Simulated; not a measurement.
# ZnS (F-43m): modes against uniaxial strain along [001], part 3 of 3

Wanted: the shifts of the zone-centre modes of ZnS (F-43m) with strain.

DFT PBE, scalar-relativistic, plane waves, PAW; PAW set soft_1.

So far, highest optical mode at the zone centre (no LO-TO term) (cm⁻¹): step 4 (modes at rest) 260; step 6 (strain 4 %) 257.

The database entry behind the starting cell differs from later determinations by our own check (about 0.1 % short), so it need not match the best structure at ambient conditions.

### 8. Modes of this member: uniaxial strain of -4 % along [001]

The zone-centre modes follow for uniaxial strain of -4 % along [001], with the response to a field.

Input file input.yaml:

```yaml
crystal:
  lattice:
    - [0.0, 2.7630904627, 2.612957621]
    - [2.7630904627, 0.0, 2.612957621]
    - [2.7630904627, 2.7630904627, 0.0]
  atoms:
    - { symbol: S, position: [0.0, 0.0, 0.0] }
    - { symbol: Zn, position: [0.75, 0.75, 0.75] }
kpoints:
  mp_grid: { grid: [12, 12, 12] }
hamiltonian:
  xc: pbe
  pseudopotentials: { kind: paw, paw: { folder: soft_1 } }
scf:
  occupations: { method: fixed }
output:
  eigenvalues: true
phonons:
  method: dfpt
  dielectric: true
  rigid_motions: translations
```

Launch:

```sh
> dft run input.yaml --threads 4 --pin off --max-ram 10240MiB --backend cpu --events-out ev --progress --plain --runs-dir out
```

Numbers of over 12 decimals in the logs are rounded to 6 here.

The program printed:

```text
[...]
Crystal: 2 atoms, lattice volume = 39.898 Å³
Basis set: ecut = 420 eV, 789 PW (Γ), exchange–correlation on 54×54×54 points (8 copies of the dense FFT grid, shifted against one another)
Bands: 13, of which v1, the nominal top of the filled ones, is band 9 counted from 1 (8 counted from 0)
Symmetry: 8 space group operations
k-points: 868 of 1728 (irreducible under 1 space group operation, time reversal used)
[...]
optical modes at Γ + LO–TO along q̂ = [1.0000, 0.0000, 0.0000]:
      ω (cm⁻¹)  modes    IR ((D/Å)²/amu)
[...]
optical modes at Γ + LO–TO along q̂ = [0.0000, 1.0000, 0.0000]:
      ω (cm⁻¹)  modes    IR ((D/Å)²/amu)
[...]
265.98      1             4.5407
        333.23      1             4.5407
  optical modes at Γ + LO–TO along q̂ = [0.0000, 0.0000, 1.0000]:
      ω (cm⁻¹)  modes    IR ((D/Å)²/amu)
        265.98      2             9.0814
        322.10      1             3.9215
[key lines of the parts left out:]
SCF converged after 9 iterations
Free energy (F): -4222.725294 eV
Fermi energy:    5.737909 eV
```

Wall time 2.1 min (4 threads of Intel Xeon Platinum 8259CL at 2.50GHz (Skylake/Cascade Lake), shared host); peak memory 1.9 GiB.

This step gave:

* sum-rule residual before enforcement: 2.64e-4 eV/Å²
* miss of the charge sum rule: 4.94e-4 e
* estimated error of the dielectric tensor: 0.01542
* estimated error of the Born charges: 0.01280 e
* highest optical mode at the zone centre (no LO-TO term): 266.0 cm⁻¹
* lowest optical zone-centre mode: 260.1 cm⁻¹
* mean high-frequency dielectric constant: 5.951
* largest Born charge (third of the trace): -2.009 e
* mean static dielectric constant: 9.272
* top of the zone-centre spectrum with the field: 333.2 cm⁻¹

Without the LO-TO term. Patterns of degenerate modes are one choice out of their space. The modes at Γ (shares of kinetic energy by element, %):

```csv
mode,frequency (cm⁻¹),symmetry,S %,Zn %
1,0.0,acoustic,33,67
2,0.0,acoustic,33,67
3,0.0,acoustic,33,67
4,260.1,B2,67,33
5,266.0,E,67,33
6,266.0,E,67,33
```

Transverse modes. Lines of the infrared spectrum (strongest = 100):

```csv
position (cm⁻¹),label,relative intensity
260,B2,43
266,E,100
```

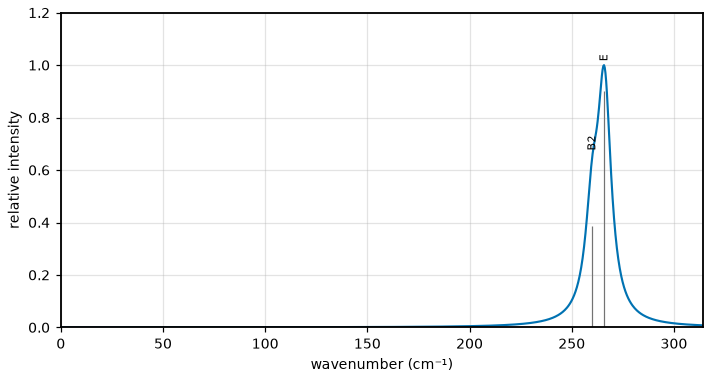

The infrared spectrum, broadened with Lorentzians of width 8 cm⁻¹; bars mark the lines.

Without the LO-TO term the lowest optical mode is real, 260 cm⁻¹, and the highest lies at 266.0 cm⁻¹.

### 9. The series together

The members are set side by side, also those not shown above.

Stress is positive in compression; energies are extrapolated to zero smearing, and E0 is that at rest; the axis is the direction of the strain; the edges not held and the atoms are relaxed in each cell. State of the crystal along the series:

```csv
strain (%),stress along the axis (GPa),free strain along [100] (%),free strain along [010] (%),E - E0 (meV/atom),gap on mesh (eV),ε∞ along the axis,"ε∞ across the axis, mean",ε0 along the axis,"ε0 across the axis, mean","largest Born charge in size, a third of the trace (e)","top mode with the field, highest of q along x, y and z (cm⁻¹)"
-4,2.053,1.516,1.516,5.431,1.932,5.808,6.023,8.906,9.454,2.009,333.2
-3,1.577,1.126,1.126,3.089,1.952,5.835,5.997,9.002,9.413,2.01,331.7
-2,1.077,0.743,0.743,1.389,1.971,5.866,5.973,9.107,9.381,2.012,330
-1,0.5517,0.3668,0.3668,0.3549,1.991,5.899,5.953,9.222,9.359,2.014,328.3
0,6.35e-5,0,0,0,2.011,5.936,5.936,9.347,9.347,2.018,326.4
1,-0.5706,-0.3634,-0.3634,0.3564,1.983,5.975,5.922,9.483,9.344,2.021,327.2
2,-1.166,-0.7175,-0.7175,1.436,1.953,6.017,5.911,9.633,9.35,2.026,327.9
3,-1.782,-1.064,-1.064,3.261,1.92,6.062,5.903,9.794,9.365,2.032,328.3
4,-2.42,-1.402,-1.402,5.84,1.886,6.111,5.898,9.967,9.389,2.038,328.6
```

Without the LO-TO term; optical modes are counted from below at rest and tracked from member to member by their patterns, and modes that stay within 0.3 cm⁻¹ of each other stand once; labels, where given, are those at rest; the edges not held and the atoms are relaxed in each cell. Optical modes along the series:

```csv
strain (%),"optical mode 1 T2, doublet (cm⁻¹)","optical mode 2 T2, singlet (cm⁻¹)"
-4,266,260.1
-3,264.7,260.4
-2,263.4,260.5
-1,261.8,260.4
0,260.1,260.1
1,258.4,259.7
2,256.5,259.1
3,254.4,258.3
4,252.3,257.3
```

Value and slope at zero strain of a cubic (a lower polynomial where under five rows exist) through the rows within 2 % of rest. Slopes at rest:

```csv
mode,frequency (cm⁻¹),shift per percent of strain (cm⁻¹),shift per GPa of compressive stress (cm⁻¹)
"optical mode 1 T2, doublet",260.1,-1.73,3.07
"optical mode 2 T2, singlet",260.2,-0.34,0.6
```

### 10. What came out

```
members                                                          : 9
highest optical mode at the zone centre (no LO-TO term), at rest : 260.1 cm⁻¹
Young’s modulus along [001]                                      : 56.1 GPa
optical mode 1 T2, doublet, shift per percent                    : -1.73 cm⁻¹
optical mode 2 T2, singlet, shift per percent                    : -0.34 cm⁻¹
```

The stress changes by 0.56 GPa for each percent, a Young’s modulus of 56 GPa along [001]. For each percent the free edge responds with -0.37 %. The strain lowers the symmetry: the level at 260.1 cm⁻¹ splits, into 266.0 and 260.1 cm⁻¹ at -4 %. Within 2 % of rest optical mode 2 T2, singlet bends away from a straight line, so a single slope holds only near rest. The fastest shift in the table of slopes is -1.7 cm⁻¹ for each percent (optical mode 1 T2, doublet), or 3.1 cm⁻¹ for each GPa of compressive stress. For small strain, the measured shift of a line that Raman or infrared light can see, divided by its slope, estimates the stress, if the state of stress is of this kind. For infrared-active modes these slopes hold for the transverse lines; longitudinal ones carry the field and shift otherwise. These are harmonic frequencies at zero temperature: anharmonic shifts, linewidths and thermal expansion are left out. Only the zone centre was solved, so an instability at another wavevector cannot show here.

[Logs are printed without paths, hosts, clocks, repeated set-up lines and the standing remarks that a program may print on its own settings, such as how far it seeks lower states.]

[Hosts, paths, dates, database ids (printed as entryN), source tags and the programs' standing remarks are cut or masked in the printed files.]
